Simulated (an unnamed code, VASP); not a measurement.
# MnSe: VASP beside the unnamed code

Wanted: the spread between two codes on one cell, functional and k mesh. The cell comes out of the VASP series on this material, whose earlier steps may have relaxed, scaled or displaced it; both programs get it as it stands.

Program: the unnamed code. Level of theory: plane waves, with VASP 6.6.1 beside it; relaxation of cell and atoms at r2SCAN. Results are calculated unless marked as measured.

## 1. Starting point

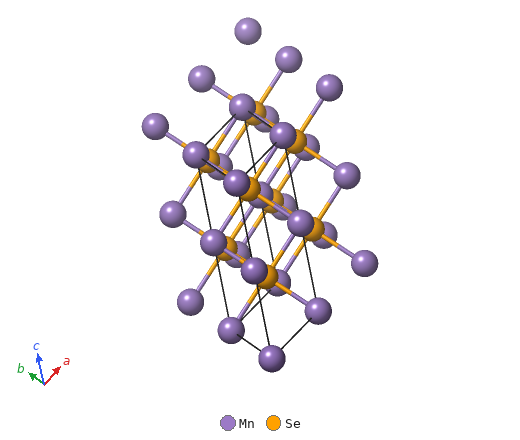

The cell as given, slightly off an axis (manganese light purple, selenium orange). 2×2×1 cells are drawn. Bonds to atoms that aren't drawn are left out. Some periodic images of atoms are drawn too.

## 2. The unnamed code: relaxation of cell and atoms, r2SCAN

The unnamed code runs on its default PAW (the set named soft_2) files.

The relaxed volume is the usual yardstick between codes: its relative difference is about their pressure difference at one cell divided by the bulk modulus.

The input, input.yaml:

```yaml
crystal:
  lattice:
    - [0.0, 2.72, 2.72]
    - [2.72, 0.0, 2.72]
    - [5.44, 5.44, 0.0]
  atoms:
    - { symbol: Mn, position: [0.0, 0.0, 0.0], spin: 4.37 }
    - { symbol: Mn, position: [0.0, 0.0, 0.5], spin: -4.37 }
    - { symbol: Se, position: [0.5, 0.5, 0.25] }
    - { symbol: Se, position: [0.5, 0.5, 0.75] }
hamiltonian:
  xc: r2scan
  pseudopotentials: { kind: paw }
magnetization:
  spin_polarized: true
kpoints:
  mp_grid: { grid: [7, 7, 7] }
scf:
  occupations: { method: gaussian, width: 0.05 }
relax:
  f_tol: 0.01
  max_steps: 60
  cell: { stress_tol: 0.05 }
output:
  forces: true
  stress: true
```

The run is started by

```console
$ dft run input.yaml --threads 4 --pin off --max-ram 9216MiB --backend cpu --events-out ev --progress --plain --runs-dir out
```

Numbers of over 12 decimals in the logs are rounded to 6 here.

The log of the run:

```text
Engine: dft, aarch64-unknown-linux-gnu
Pseudopotentials: kind: paw
Pseudopotential: Mn, paw, valence charge 15, recommended cutoff 500 eV (meta_gga), Mn.paw
Pseudopotential: Se, paw, valence charge 16, recommended cutoff 500 eV (meta_gga), Se.paw
Functional definition: r2SCAN
  parameter k0 = 0.174
  parameter k1 = 0.065
  parameter a1 = 4.9479
  exchange = r2scan_x(k0 = k0, k1 = k1, a1 = a1)
  correlation = r2scan_c
Crystal: 4 atoms, lattice volume = 80.495 Å³
Basis set: ecut = 500 eV, 1973 PW (Γ), exchange–correlation on 120×120×240 points (64 copies of the dense FFT grid, shifted against one another)
Bands: 43, of which v1, the nominal top of the filled ones, is band 31 counted from 1 (30 counted from 0)
Symmetry: 12 space group operations
Space group: R-3m (ITA 166), of the structure as read, at distance tolerance 4.3e-5 Å
Magnetic group: BNS 166.102 (UNI 1332), of the structure as read, at distance tolerance 4.3e-5 Å
k-points: 44 of 343
Non-local potential: Mn, projectors of the file, l = 0: 3, l = 1: 2, l = 2: 3, l = 3: 1
Non-local potential: Se, projectors of the file, l = 0: 2, l = 1: 2, l = 2: 3, l = 3: 1
PAW form: soft (Blöchl's): semilocal exchange-correlation on the pseudo side does not see the compensation charge
PAW frozen core: Mn, regenerated for the run's functional (the file was generated under x = pbe(κ = 0.804, μ = 0.219515), c = pbe(β = 0.066725))
PAW frozen core: Se, regenerated for the run's functional (the file was generated under x = pbe(κ = 0.804, μ = 0.219515), c = pbe(β = 0.066725))
PAW one-centre angular grid: Mn, 590 points (default); XC on 160 Gauss nodes
PAW one-centre angular grid: Se, 590 points (default); XC on 160 Gauss nodes
Initial density: superposition of atomic densities (chi_scale 0.1, normalization cell, long waves kept (reshape's long-wave potential 0.00 eV rms))
Starting moments: Σ|m| = 8.74 μB on 2 of 4 sites
Starting magnetic order: antiferromagnet; a translation exchanges its spin sublattices: spin-degenerate at every k-point
Initial wavefunctions: pseudopotential atomic-orbital guess
Functional: x = r2scan, c = r2scan; τ floored in thin density (d = 2e-4 eV/Å³)
SCF iter   1: F=—  HF=-18769.062318 eV  |F-HF|=—  |Δ(HF+E_count)|=         —  Δρ=7.17e-2 (↑7.17e-2 ↓7.17e-2)  dr2=1.30e1  dr2_τ=2.39e-2  dr2_m=6.43e-1  M=0.000 μB ∫|m|=8.786 μB  β_m=0.30  ethr=3.10e-3  ⟨swp⟩=4.3  Hψ=6277  notcnv=0  defer=9
Mixer restart at iter 1: flushing history
preconditioner: auto → Resta (q_TF=auto, 2.612 Å⁻¹)  ε∞=5.9  [insulator: Δε(μ)=0.071 eV  Ē_g=9.531 eV  σ=0.050 eV  W_gap=0.68  n_scr=28 (ndim 8)  ℏωp=21.1 eV  f_vac=0.000  D(μ)=0.45/eV (n_scr^D=2)  ε∞_Penn≈5.9]
spin=Collinear: Resta preconditioning applied to the charge; magnetization (m = ρ↑ − ρ↓) channel mixes plain (no charge-response kernel on spin).
SCF iter   2: F=—  HF=-18767.965200 eV  |F-HF|=—  |Δ(HF+E_count)|=    1.10e0  Δρ=3.43e-2 (↑3.43e-2 ↓3.43e-2)  dr2=2.79e0  dr2_τ=3.21e-2  dr2_m=2.74e-1  M=0.000 μB ∫|m|=9.016 μB  β_m=0.30  ethr=3.10e-3  ⟨swp⟩=3.0  Hψ=4109  notcnv=0  defer=247  κ⁻¹=1.0e0(r=1)
SCF iter   3: F=—  HF=-18767.860354 eV  |F-HF|=—  |Δ(HF+E_count)|=   1.05e-1  Δρ=1.19e-2 (↑1.19e-2 ↓1.19e-2)  dr2=2.18e-1  dr2_τ=3.95e-3  dr2_m=3.59e-2  M=0.000 μB ∫|m|=9.119 μB  β_m=0.30  ethr=3.10e-3  ⟨swp⟩=3.0  Hψ=2961  notcnv=0  defer=251  κ⁻¹=1.2e-2(r=2)
SCF iter   4: F=—  HF=-18767.839191 eV  |F-HF|=—  |Δ(HF+E_count)|=         —  Δρ=7.17e-3 (↑7.17e-3 ↓7.17e-3)  dr2=5.51e-2  dr2_τ=1.32e-3  dr2_m=1.05e-2  M=0.000 μB ∫|m|=9.205 μB  β_m=0.30  ethr=3.52e-4  ⟨swp⟩=3.0  Hψ=2942  notcnv=0  defer=250
Mixer restart at iter 4: flushing history
SCF iter   5: F=—  HF=-18767.839882 eV  |F-HF|=—  |Δ(HF+E_count)|=   6.91e-4  Δρ=5.37e-3 (↑5.37e-3 ↓5.37e-3)  dr2=3.21e-2  dr2_τ=8.24e-4  dr2_m=7.21e-3  M=0.000 μB ∫|m|=9.219 μB  β_m=0.30  ethr=8.89e-5  ⟨swp⟩=2.0  Hψ=2484  notcnv=0  defer=250  κ⁻¹=1.0e0(r=1)
SCF iter   6: F=—  HF=-18767.854245 eV  |F-HF|=—  |Δ(HF+E_count)|=   1.44e-2  Δρ=1.19e-3 (↑1.19e-3 ↓1.19e-3)  dr2=2.33e-3  dr2_τ=4.64e-5  dr2_m=4.68e-4  M=0.000 μB ∫|m|=9.257 μB  β_m=0.30  ethr=5.17e-5  ⟨swp⟩=2.6  Hψ=3599  notcnv=0  defer=250  κ⁻¹=2.0e-2(r=2)
SCF iter   7: F=—  HF=-18767.854193 eV  |F-HF|=—  |Δ(HF+E_count)|=   5.20e-5  Δρ=5.73e-4 (↑5.73e-4 ↓5.73e-4)  dr2=1.10e-3  dr2_τ=8.41e-6  dr2_m=2.09e-5  M=0.000 μB ∫|m|=9.263 μB  β_m=0.30  ethr=3.76e-6  ⟨swp⟩=2.0  Hψ=3504  notcnv=0  defer=250  κ⁻¹=1.9e-3(r=3)
SCF iter   8: F=—  HF=-18767.853708 eV  |F-HF|=—  |Δ(HF+E_count)|=   4.85e-4  Δρ=3.70e-4 (↑3.70e-4 ↓3.70e-4)  dr2=3.26e-4  dr2_τ=3.87e-6  dr2_m=9.46e-6  M=0.000 μB ∫|m|=9.263 μB  β_m=0.30  ethr=1.78e-6  ⟨swp⟩=2.7  Hψ=2737  notcnv=0  defer=250  κ⁻¹=1.0e-3(r=4)
SCF iter   9: F=—  HF=-18767.853569 eV  |F-HF|=—  |Δ(HF+E_count)|=   1.39e-4  Δρ=1.18e-4 (↑1.18e-4 ↓1.18e-4)  dr2=2.75e-5  dr2_τ=2.60e-7  dr2_m=8.99e-7  M=0.000 μB ∫|m|=9.260 μB  β_m=0.30  ethr=5.26e-7  ⟨swp⟩=2.1  Hψ=3537  notcnv=0  defer=249  κ⁻¹=4.5e-5(r=5)
SCF iter  10: F=—  HF=-18767.853594 eV  |F-HF|=—  |Δ(HF+E_count)|=   2.55e-5  Δρ=7.15e-5 (↑7.15e-5 ↓7.15e-5)  dr2=1.14e-5  dr2_τ=9.41e-8  dr2_m=7.54e-7  M=0.000 μB ∫|m|=9.260 μB  β_m=0.30  ethr=4.43e-8  ⟨swp⟩=1.2  Hψ=1910  notcnv=0  defer=249  κ⁻¹=2.3e-5(r=6)
SCF iter  11: F=—  HF=-18767.853595 eV  |F-HF|=—  |Δ(HF+E_count)|=   1.20e-6  Δρ=4.08e-5 (↑4.08e-5 ↓4.08e-5)  dr2=1.11e-6  dr2_τ=1.67e-8  dr2_m=9.36e-7  M=0.000 μB ∫|m|=9.259 μB  β_m=0.30  ethr=1.85e-8  ⟨swp⟩=2.0  Hψ=3212  notcnv=0  defer=249  κ⁻¹=3.7e-6(r=7)
SCF iter  12: F=—  HF=-18767.853598 eV  |F-HF|=—  |Δ(HF+E_count)|=   2.18e-6  Δρ=8.62e-6 (↑8.62e-6 ↓8.62e-6)  dr2=1.50e-7  dr2_τ=2.77e-9  dr2_m=4.63e-9  M=0.000 μB ∫|m|=9.259 μB  β_m=0.30  ethr=1.79e-9  ⟨swp⟩=2.0  Hψ=3256  notcnv=0  defer=249  κ⁻¹=4.9e-8(r=8)
SCF iter  13: F=—  HF=-18767.853597 eV  |F-HF|=—  |Δ(HF+E_count)|=   1.39e-7  Δρ=5.30e-6 (↑5.30e-6 ↓5.30e-6)  dr2=5.23e-8  dr2_τ=1.27e-9  dr2_m=1.61e-9  M=0.000 μB ∫|m|=9.259 μB  β_m=0.30  ethr=2.43e-10  ⟨swp⟩=2.0  Hψ=2831  notcnv=0  defer=249  κ⁻¹=6.6e-8(r=8)
SCF iter  14: F=-18767.853597 eV  HF=-18767.853597 eV  |F-HF|=1.77e-8  |Δ(HF+E_count)|=   1.11e-8  Δρ=2.38e-6 (↑2.38e-6 ↓2.38e-6)  dr2=1.49e-8  dr2_τ=7.54e-11  dr2_m=1.53e-9  M=0.000 μB ∫|m|=9.259 μB  ethr=8.43e-11  ⟨swp⟩=2.8  Hψ=5924  notcnv=0
SCF 1 converged in 14 iterations: F = -18767.853597 eV  dr2 = 1.49e-8
  greatest PAW one-centre occupation: 1.005 electrons in one spin orbital (limit 2), on the Mn atom at site 1 (counted from 0), in its partial waves of l = 1
relax step   1: F+E_penalty+E_count = -18767.85359739 eV  Δ(F+E_penalty+E_count) = +0.000e0 eV  max|allowed force component| = 1.010e-28 eV/Å  Δτ_max = 0.0000 Å  P = -0.692 GPa  Ω = 80.495 Å³  (14 SCF iters, dr2 threshold 1.00e-7 eV, accepted)
[...]
relax step   2: F+E_penalty+E_count = -18767.85554007 eV  Δ(F+E_penalty+E_count) = -1.943e-3 eV  max|allowed force component| = 2.029e-28 eV/Å  Δτ_max = 0.0000 Å  P = +0.286 GPa  Ω = 79.407 Å³  energy of the carried Pulay correction = +4.683e-4 eV  (8 SCF iters, dr2 threshold 4.00e-7 eV, accepted)
[...]
relax step   3: F+E_penalty+E_count = -18767.85570625 eV  Δ(F+E_penalty+E_count) = -1.662e-4 eV  max|allowed force component| = 2.533e-29 eV/Å  Δτ_max = 0.0000 Å  P = -0.003 GPa  Ω = 79.720 Å³  energy of the carried Pulay correction = +3.328e-4 eV  (7 SCF iters, dr2 threshold 3.23e-7 eV, accepted)
[...]
relax step   4: F+E_penalty+E_count = -18767.85539663 eV  Δ(F+E_penalty+E_count) = +3.096e-4 eV  max|allowed force component| = 1.266e-29 eV/Å  Δτ_max = 0.0000 Å  P = -0.006 GPa  Ω = 79.720 Å³  stress off target by 1.21e-2 GPa  SCF on the basis re-selected at this cell (its energy is not comparable with the rows above)  (11 SCF iters)
basis re-selected at this cell: Δ(F+E_penalty+E_count) = +3.096e-4 eV, ΔP = -0.003 GPa vs the last step (what re-selecting the basis moved, of the pressure what is left beyond the Pulay correction that the steps carried, after the strain that the cell walked since its last selection, with what the two solves' SCF thresholds leave and, on support functions, any second-order correction that the steps lacked; it is no m [...]
SCF converged after 11 iterations
Stability not checked: this state was not tested for a lower state beside it, because the mixer in use, unlike msr1, does not test its closes by its own steps (another_mixer; see scf.mixing.algorithm and scf.lower_state_search)
Magnetization: 0.0000 μB (31.0000 up, 31.0000 down)
Absolute magnetization: 9.2463 μB (∫|ρ↑−ρ↓|, with the PAW one-centre terms)
Spin contamination: 4.8448 ħ² per cell (⟨S²⟩ above its minimum at these occupations)
Per-site moments (μB) at R_I (Å): [(4.371549, 1.118392), (-4.371549, 1.118392), (1.2945691891611007e-18, 1.118392), (1.4975955127934146e-18, 1.118392)]
Free energy (F): -18767.855397 eV
Harris-Foulkes:  -18767.855397 eV  (|F-HF|=1.09e-11)
Internal energy: -18767.855397 eV  (E = F + TS)
E sigma→0 (E₀):  -18767.855397 eV
Fermi energy:    11.417623 eV
--- Per-component energies (eV) ---
  E_band       = -1346.054060
  E_kinetic    = 838.015369
  E_local      = -8787.975360  (includes V_loc(G=0)·N_el)
  E_nonlocal   = -679.204609
  E_hartree    = 4010.547108
  E_xc         = -411.276038
  E_vxc        = -526.263051  (∫ρ·V_xc dr)
  E_paw        = -6488.522394  (= ΣΔE_a)
  E_vpaw       = -243.182511  (= ΣTr[D̂ρ^β])
  E_aug_tail   = -0.000438  (compensation charges beyond the density's cutoff)
  E_vtau       = 31.462355  (kinetic-family band-sum trace: ∫τ·v_τ [+ j·A + Jᵃ·Aᵃ] dr)
  E_ewald      = -7245.343407
  E_core_change = -4.095627  (= ΣΔE_core)
  E_smearing   = -0.000000  (= −TS)
  E_closure    = 0.000000  (closes the sum)
  Σ components = -18767.855397   (vs F -18767.855397, Δ=0.00e0)
--- Forces (eV/Å), atoms counted from 1 ---
  atom   1  Mn    -0.00000000     0.00000000     0.00000000
  atom   2  Mn     0.00000000     0.00000000    -0.00000000
  atom   3  Se    -0.00000000    -0.00000000     0.00000000
  atom   4  Se     0.00000000     0.00000000    -0.00000000
  max |Σ_I F_I| component: 7.57e-29 eV/Å
--- Stress (GPa, compression-positive) ---
       -0.005527      -0.003264       0.003264
       -0.003264      -0.005527       0.003264
        0.003264       0.003264      -0.005527
  P = ⅓ Tr σ = -0.0055 GPa (-0.055 kbar)
--- Relaxed structure (3 steps of the walk, 3 accepted, 1 SCFs on fresh bases) ---
  F+E_penalty+E_count = -18767.85539663 eV   max|allowed force component| = 1.266e-29 eV/Å   (the final SCF, on the basis selected at the relaxed cell)
  cell:  # Å, volume = 79.7202 Å³
    - [-4.336808689942018e-19, 2.713479, 2.713479]
    - [2.713479, -2.6020852139652106e-18, 2.713479]
    - [5.418048, 5.418048, 0.00891004]
  atoms:
    - { symbol: Mn, position: [0, 0, 0] }
    - { symbol: Mn, position: [0, 0, 0.5] }
    - { symbol: Se, position: [0.500000, 0.500000, 0.250000] }
    - { symbol: Se, position: [0.500000, 0.500000, 0.75] }
```

Wall time 22 s (4 threads of Arm Neoverse V2, shared host); peak memory 0.85 GiB; 85 s of CPU time.

[end of part 1 of 2]

[Lines on the potential files, build, host, timing and source positions are cut from VASP's logs without a mark.]

[Logs are printed without paths, hosts, clocks, repeated set-up lines and the standing remarks that a program may print on its own settings, such as how far it seeks lower states.]

[Hosts, paths, dates, database ids (printed as entryN), source tags and the programs' standing remarks are cut or masked in the printed files.]
